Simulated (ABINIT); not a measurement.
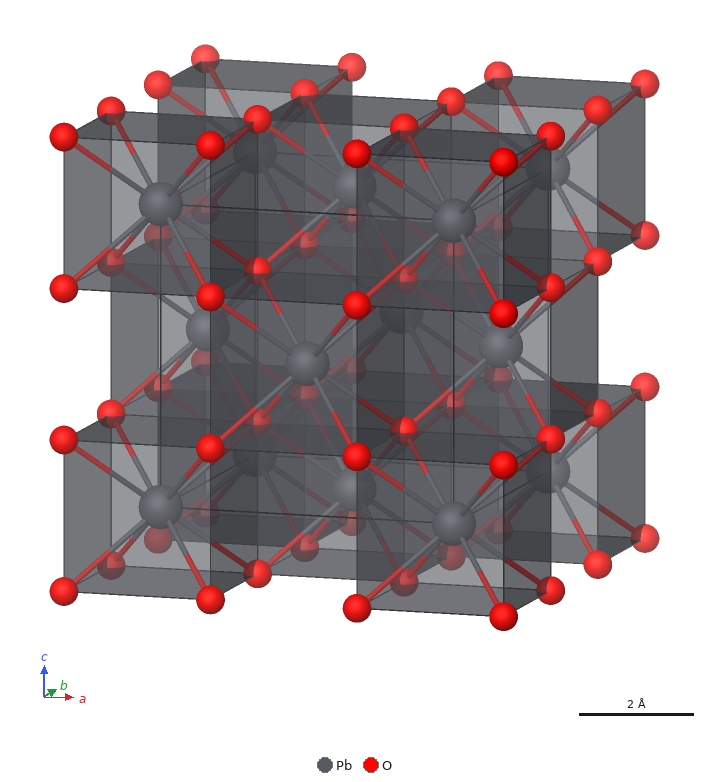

*The structure (polyhedral view of the cell 4 times as large as that of the calculation, set on its symmetry axes, seen slightly off an axis; polyhedra are completed across the faces of the cell).*

## Optical-spectrum calculation of PbO2 (part 1 of 2)

System: PbO2 (Fm-3m, 3 atoms in the cell).
Method: Kohn-Sham DFT of a periodic cell, LDA, PseudoDojo NC SR LDA v0.4.1 standard, no spin polarisation (ABINIT 10.8.3).

The structure derives from a Materials Project entry.

The input:
```
# Datasets
ndtset 3

# Pseudopotentials
pp_dirpath "./"
pseudos "Pb.upf, O.upf"

# Structure
acell 3*1.0
rprim
     0.0000000000     5.1060248709     5.1060248709
     5.1060248709     0.0000000000     5.1060248709
     5.1060248709     5.1060248709     0.0000000000
ntypat 2
znucl 82 8
natom 3
typat 1 2 2
xred
            0.0            0.0            0.0
            3/4            3/4            3/4
            1/4            1/4            1/4

# Plane-wave basis
ecut 35.0

# k points
ngkpt 6 6 6
nshiftk 4
shiftk
     0.5000000000     0.5000000000     0.5000000000
     0.5000000000     0.0000000000     0.0000000000
     0.0000000000     0.5000000000     0.0000000000
     0.0000000000     0.0000000000     0.5000000000
istwfk *1

# Exchange and correlation
ixc 7

# Bands and occupations
occopt 3
tsmear 0.05 eV

# SCF cycle
nstep 80

# Output
iomode 3
prteig 0
prtebands 0

# Dataset 1: ground state
nband1 17
tolvrs1 1.0e-12
prtden1 1
prtwf1 0
kptopt1 1

# Dataset 2: empty bands at fixed density
iscf2 -3
getden2 1
nband2 23
nbdbuf2 4
tolwfr2 1.0e-12
nstep2 120
prtden2 0
kptopt2 1

# Dataset 3: wave functions and velocity matrix elements in the full zone
optdriver3 8
wfk_task3 "wfk_optics_fullbz"
getwfk3 2
nband3 19
kptopt3 1
prtevk3 1
inclvkb3 2
```

File optic.abi:
```
&FILES
 ddkfile_1 = 'runo_DS3_1_EVK.nc',
 ddkfile_2 = 'runo_DS3_2_EVK.nc',
 ddkfile_3 = 'runo_DS3_3_EVK.nc',
 wfkfile = 'runo_DS3_WFK.nc'
/
&PARAMETERS
 broadening = 0.003675,
 domega = 0.002,
 maxomega = 0.8,
 scissor = 0.000000,
 tolerance = 0.002
/
&COMPUTATIONS
 num_lin_comp = 1,
 lin_comp = 11,
 num_nonlin_comp = 0
/
```

Launch command:
```bash
abinit run.abi > log 2>&1
optic optic.abi > optic.log 2>&1
```

Log:
```
.Version 10.8.3 of ABINIT
 DATASET    1 : space group Fm -3 m (#225); Bravais cF (face-center cubic)
================================================================================
 Values of the parameters that define the memory need for DATASET  1.
     intxc =       0    ionmov =       0      iscf =       7    lmnmax =       6
     lnmax =       6     mgfft =      40  mpssoang =       3    mqgrid =    3001
     natom =       3  nloc_mem =       1    nspden =       1   nspinor =       1
    nsppol =       1      nsym =      48    n1xccc =    2501    ntypat =       2
    occopt =       3   xclevel =       1
       mpw =        2682          nfft =       64000          nkpt =          28
================================================================================
================================================================================

 DATASET    2 : space group Fm -3 m (#225); Bravais cF (face-center cubic)
================================================================================
 Values of the parameters that define the memory need for DATASET  2.
     intxc =       0    ionmov =       0      iscf =      -3    lmnmax =       6
     lnmax =       6     mgfft =      40  mpssoang =       3    mqgrid =    3001
     natom =       3  nloc_mem =       1    nspden =       1   nspinor =       1
    nsppol =       1      nsym =      48    n1xccc =    2501    ntypat =       2
    occopt =       3   xclevel =       1
       mpw =        2682          nfft =       64000          nkpt =          28
================================================================================
================================================================================

 DATASET    3 : space group Fm -3 m (#225); Bravais cF (face-center cubic)
================================================================================
 Values of the parameters that define the memory need for DATASET  3.
     intxc =       0    ionmov =       0      iscf =       7    lmnmax =       6
     lnmax =       6     mgfft =      40  mpssoang =       3    mqgrid =    3001
     natom =       3  nloc_mem =       1    nspden =       1   nspinor =       1
    nsppol =       1      nsym =      48    n1xccc =    2501    ntypat =       2
    occopt =       3   xclevel =       1
       mpw =        2682          nfft =       64000          nkpt =          28
================================================================================
================================================================================

--------------------------------------------------------------------------------
------------- Echo of variables that govern the present computation ------------
--------------------------------------------------------------------------------
 -outvars: echo values of preprocessed input variables --------
            acell      1.0000000000E+00  1.0000000000E+00  1.0000000000E+00 Bohr
              amu      2.07200000E+02  1.59994000E+01
             ecut      3.50000000E+01 Hartree
           getden1          0
           getden2          1
           getden3          0
           getwfk1          0
           getwfk2          0
           getwfk3          2
             iscf1          7
             iscf2         -3
             iscf3          7
              ixc           7
           jdtset        1    2    3
         kptrlatt        6   -6    6     -6    6    6     -6   -6    6
          kptrlen      6.12722985E+01
            natom           3
            nband1         17
            nband2         23
            nband3         19
           nbdbuf1          0
           nbdbuf2          4
           nbdbuf3          0
           ndtset           3
            ngfft          40      40      40
             nkpt          28
            nstep1         80
            nstep2        120
            nstep3         80
             nsym          48
           ntypat           2
           occopt           3
        optdriver1          0
        optdriver2          0
        optdriver3          8
           prtden1          1
           prtden2          0
           prtden3          1
        prtebands           0
           prteig           0
           prtevk1          0
           prtevk2          0
           prtevk3          1
            prtwf1          0
            prtwf2          1
            prtwf3          1
            rprim      0.0000000000E+00  5.1060248709E+00  5.1060248709E+00
                       5.1060248709E+00  0.0000000000E+00  5.1060248709E+00
                       5.1060248709E+00  5.1060248709E+00  0.0000000000E+00
           shiftk      5.00000000E-01  5.00000000E-01  5.00000000E-01
          spgroup         225
           tolvrs1     1.00000000E-12
           tolvrs2     0.00000000E+00
           tolvrs3     0.00000000E+00
           tolwfr1     0.00000000E+00
           tolwfr2     1.00000000E-12
           tolwfr3     0.00000000E+00
           tsmear      1.83746611E-03 Hartree
            typat      1  2  2
         wfk_task1          0
         wfk_task2          0
         wfk_task3          7
           xangst      0.0000000000E+00  0.0000000000E+00  0.0000000000E+00
                       4.0529879972E+00  4.0529879972E+00  4.0529879972E+00
                       1.3509959991E+00  1.3509959991E+00  1.3509959991E+00
            xcart      0.0000000000E+00  0.0000000000E+00  0.0000000000E+00
                       7.6590373063E+00  7.6590373063E+00  7.6590373063E+00
                       2.5530124354E+00  2.5530124354E+00  2.5530124355E+00
             xred      0.0000000000E+00  0.0000000000E+00  0.0000000000E+00
                       7.5000000000E-01  7.5000000000E-01  7.5000000000E-01
                       2.5000000000E-01  2.5000000000E-01  2.5000000000E-01
            znucl       82.00000    8.00000

================================================================================

 chkinp: Checking input parameters for consistency, jdtset=   1.

 chkinp: Checking input parameters for consistency, jdtset=   2.

 chkinp: Checking input parameters for consistency, jdtset=   3.

================================================================================
== DATASET  1 ==================================================================

--- !DatasetInfo
iteration_state: {dtset: 1, }
dimensions: {natom: 3, nkpt: 28, mband: 17, nsppol: 1, nspinor: 1, nspden: 1, mpw: 2682, }
cutoff_energies: {ecut:  35.0, pawecutdg:  -1.0, }
electrons: {nelect:   2.60000000E+01, charge:   0.00000000E+00, occopt:   3.00000000E+00, tsmear:   1.83746611E-03, }
meta: {optdriver: 0, ionmov: 0, optcell: 0, iscf: 7, paral_kgb: 0, }
...

 Exchange-correlation functional for the present dataset will be:
  LDA: Perdew-Wang 92 LSD fit to Ceperley-Alder data - ixc=7
  J.P.Perdew and Y.Wang, PRB 45, 13244 (1992)

 Real(R)+Recip(G) space primitive vectors, cartesian coordinates (Bohr,Bohr^-1):
 R(1)=  0.0000000  5.1060249  5.1060249  G(1)= -0.0979235  0.0979235  0.0979235
 R(2)=  5.1060249  0.0000000  5.1060249  G(2)=  0.0979235 -0.0979235  0.0979235
 R(3)=  5.1060249  5.1060249  0.0000000  G(3)=  0.0979235  0.0979235 -0.0979235
 Unit cell volume ucvol=  2.6624335E+02 bohr^3
 Angles (23,13,12)=  6.00000000E+01  6.00000000E+01  6.00000000E+01 degrees

 getcut: wavevector=  0.0000  0.0000  0.0000  ngfft=  40  40  40
         ecut(hartree)=     35.000   => boxcut(ratio)=   2.08000

--- Pseudopotential description ------------------------------------------------
- pspini: atom type   1  psp file is ./Pb.upf
  82.00000  14.00000  180309                  znucl, zion, pspdat
12 -1012 2 -1 1638                            pspcod,pspxc,lmax,lloc,mmax
     nproj     2     2     2

- pspini: atom type   2  psp file is ./O.upf
   8.00000   6.00000  201201                  znucl, zion, pspdat
12 -1012 2 -1 926                             pspcod,pspxc,lmax,lloc,mmax
     nproj     2     2     1

   1.47400595E+03                                ecore*ucvol(ha*bohr**3)
--------------------------------------------------------------------------------

================================================================================

--- !BeginCycle
iteration_state: {dtset: 1, }
solver: {iscf: 7, nstep: 80, nline: 4, wfoptalg: 0, }
tolerances: {tolvrs: 1.00E-12, }
...

     iter   Etot(hartree)      deltaE(h)  residm     vres2
 ETOT  1  -102.91878871397    -1.029E+02 1.552E-01 7.031E+02
 ETOT  2  -102.99887395886    -8.009E-02 2.572E-02 6.908E+02
 ETOT  3  -103.19363371249    -1.948E-01 7.342E-03 1.104E+01
 ETOT  4  -103.19649184511    -2.858E-03 4.686E-03 1.505E-01
 ETOT  5  -103.19652496255    -3.312E-05 2.093E-03 7.306E-03
 ETOT  6  -103.19652727335    -2.311E-06 3.444E-03 1.721E-05
 ETOT  7  -103.19652727689    -3.535E-09 4.455E-04 1.326E-06
 ETOT  8  -103.19652727708    -1.909E-10 7.335E-04 2.396E-08
 ETOT  9  -103.19652727708    -4.661E-12 6.232E-05 1.718E-10
 ETOT 10  -103.19652727708    -6.395E-13 1.333E-04 7.919E-13

 At SCF step   10       vres2   =  7.92E-13 < tolvrs=  1.00E-12 =>converged.

 Cartesian components of stress tensor (hartree/bohr^3)
  sigma(1 1)=  3.77351799E-04  sigma(3 2)=  0.00000000E+00
  sigma(2 2)=  3.77351799E-04  sigma(3 1)=  0.00000000E+00
  sigma(3 3)=  3.77351799E-04  sigma(2 1)=  0.00000000E+00
```
